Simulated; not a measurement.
# AlH₃O (singlet): inputs that go wrong at distance Al1–O2 = 2.669 Å

3 inputs are run for AlH₃O (singlet) as typed; the log has to tell whether the result can be used and what must change.

Program: an electronic-structure code, Gaussian basis. Level of theory: the settings change from run to run. These are calculated values, not measurements.

23 further runs of the same task are left out: 2 for a mislabelled method, 10 for a known fault of the program, 7 that didn't finish, 4 set aside as unsound or not needed.

### Step 1. The system

The geometry derives from a PBE0/def2-TZVP stationary point (not a proven minimum). One bond is set to the value named and the two fragments are kept rigid.

5 atoms, charge 0, spin multiplicity 1.

Atoms are counted from 1 here; the program's logs count them from 0.

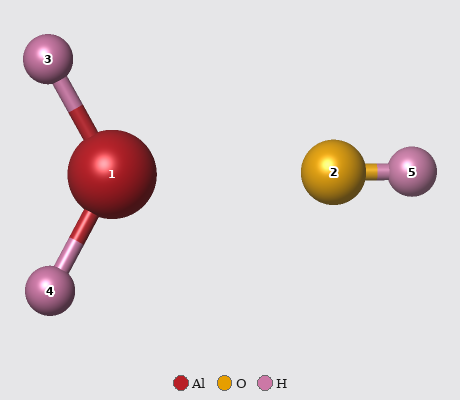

The structure; aluminium red, oxygen amber, hydrogen pink; atoms are numbered from 1 in the order of the file.

### Step 2. Input 1

The input, in.yaml:

```yaml
crystal:
  periodic: [false, false, false]
  atoms:
    - {symbol: Al, position_ang: [0.000000, 0.000000, 0.974078]}
    - {symbol: O, position_ang: [0.000000, 0.000000, -1.694922]}
    - {symbol: H, position_ang: [0.000000, 1.386849, 1.734089]}
    - {symbol: H, position_ang: [0.000000, -1.386849, 1.734089]}
    - {symbol: H, position_ang: [0.000000, 0.000000, -2.639147]}
basis:
  gaussian: {orbitals: STO-3G}
correlation: {active_space: {window: {electrons: 2, orbitals: 2}, states: [{multiplicity: 1, irrep: Sigma, weights: [1]}]}}
```

Command:

```bash
$ dft run in.yaml --threads 1 --pin off --events-out ev --progress --plain --max-ram 2393MiB
```

Log:

```text
Functional definition: HF
  name "HF"
  cite "Fock, Z. Phys. 61, 126 (1930) doi:10.1007/BF01340294"
  parent pbe
  exchange = exact_x
  correlation = 0
269 factors; integrals over basis functions are off by at most 4.6e-8 eV
mean field evaluation 1: about -8548.3201 eV, gradient 2.8e1 eV
mean field evaluation 2: about -8548.3299 eV, gradient 2.8e1 eV
mean field evaluation 4: about -8551.2555 eV, gradient 1.2e1 eV
mean field evaluation 8: about -8552.3427 eV, gradient 2.6e-1 eV
mean field evaluation 16: about -8552.2847 eV, gradient 3.9e0 eV
mean field evaluation 32: about -8552.3644 eV, gradient 2.2e-6 eV
mean field evaluation 64: about -8552.3554 eV, gradient 2.1e-1 eV
mean field -8552.36438060 eV, -314.2935939861 hartree, gradient 2.1e-6 eV, S^2 0.000000; 5 other end points of the search recorded, 0 dependent functions left out
mean field evaluation 96: about -8552.3383 eV, gradient 1.1e-5 eV
reference -8552.33833030 eV, -314.2926366553 hartree; 12, 12 occupied and 5, 5 virtual orbitals, 269 factors
Error: the irrep Sigma is not accepted for these orbitals, which take A1, B1, B2, A2, or 1 to 4
```

Run time: 0.15 s. Hardware: 1 thread of Arm Neoverse V2, shared host.

**Diagnosis.** The run stopped with an error. The symmetry label isn't in the molecule's group. Cure: name an irrep that the log lists.

### Step 3. Input 2

The input, in.yaml:

```yaml
crystal:
  periodic: [false, false, false]
  atoms:
    - {symbol: Al, position_ang: [0.000000, 0.000000, 0.974078]}
    - {symbol: O, position_ang: [0.000000, 0.000000, -1.694922]}
    - {symbol: H, position_ang: [0.000000, 1.386849, 1.734089]}
    - {symbol: H, position_ang: [0.000000, -1.386849, 1.734089]}
    - {symbol: H, position_ang: [0.000000, 0.000000, -2.639147]}
basis:
  gaussian: {orbitals: aug-cc-pVDZ}
correlation: {active_space: {ras: {orbitals: [6, 0, 65], electrons: 12, max_holes: 2, max_particles: 2}, fixed_orbitals: true}}
scf: {lower_state_search: light}
scf: {max_iter: 3}
output: {forces: true}
```

Launched as before.

Log:

```text
Error: YAML parse error: error: line 13 column 1: duplicate mapping key: scf, set DuplicateKeyPolicy in Options if acceptable
  --> <input>:13:1
   |
11 | correlation: {active_space: {ras: {orbitals: [6, 0, 65], electron…
12 | scf: {lower_state_search: light}
13 | scf: {max_iter: 3}
   | ^ duplicate mapping key: scf, set DuplicateKeyPolicy in Options if acceptable
14 | output: {forces: true}
   |
```

It took 0.03 s on 1 thread of Arm Neoverse V2, shared host.

**Diagnosis.** Nothing was computed: the input was turned down at the start. Its message: «line 13 column 1: duplicate mapping key: scf, set DuplicateKeyPolicy in Options if acceptable» The same key is given twice at one level. Remedy: merge the two into one block.

### Step 4. Input 3

The input, in.yaml:

```yaml
crystal:
  periodic: [false, false, false]
  atoms:
    - {symbol: Al, position_ang: [0.000000, 0.000000, 0.974078]}
    - {symbol: O, position_ang: [0.000000, 0.000000, -1.694922]}
    - {symbol: H, position_ang: [0.000000, 1.386849, 1.734089]}
    - {symbol: H, position_ang: [0.000000, -1.386849, 1.734089]}
    - {symbol: H, position_ang: [0.000000, 0.000000, -2.639147]}
basis:
  gaussian: {orbitals: cc-pVDZ}
correlation: {active_space: {ras: {orbitals: [6, 0, 35], electrons: 13, max_holes: 2, max_particles: 2}, fixed_orbitals: true}}
```

Launched as before.

Log:

```text
Functional definition: HF
  name "HF"
  cite "Fock, Z. Phys. 61, 126 (1930) doi:10.1007/BF01340294"
  parent pbe
  exchange = exact_x
  correlation = 0
439 factors; integrals over basis functions are off by at most 1.0e-3 eV
mean field evaluation 1: about -8659.7203 eV, gradient 4.4e1 eV
mean field evaluation 2: about -8659.7210 eV, gradient 4.4e1 eV
mean field evaluation 4: about -8663.9289 eV, gradient 3.0e0 eV
mean field evaluation 8: about -8663.9719 eV, gradient 4.1e-3 eV
mean field -8663.97190549 eV, -318.3950948755 hartree, gradient 2.4e-6 eV, S^2 0.000000; 0 other end points of the search recorded, 0 dependent functions left out
reference -8663.97190549 eV, -318.3950948755 hartree; 12, 12 occupied and 35, 35 virtual orbitals, 439 factors
Error: 13 electrons in 41 orbitals form no window around the highest filled level of the reference
```

It took 0.18 s on 1 thread of Arm Neoverse V2, shared host.

What is wrong: The run stopped with an error. The electron count of the restricted space is wrong. Fix: count the correlated electrons again.

### Step 5. How the runs ended

| input | level | ended | cause | time |
| --- | --- | --- | --- | --- |
| 1 | CASSCF(2,2)/STO-3G | stopped by an error | the symmetry label isn't in the molecule's group | 0.15 s |
| 2 | CISD/aug-cc-pVDZ | refused | the same key is given twice at one level | 0.03 s |
| 3 | CISD/cc-pVDZ | stopped by an error | the electron count of the restricted space is wrong | 0.18 s |

2 stopped by an error, 1 refused.
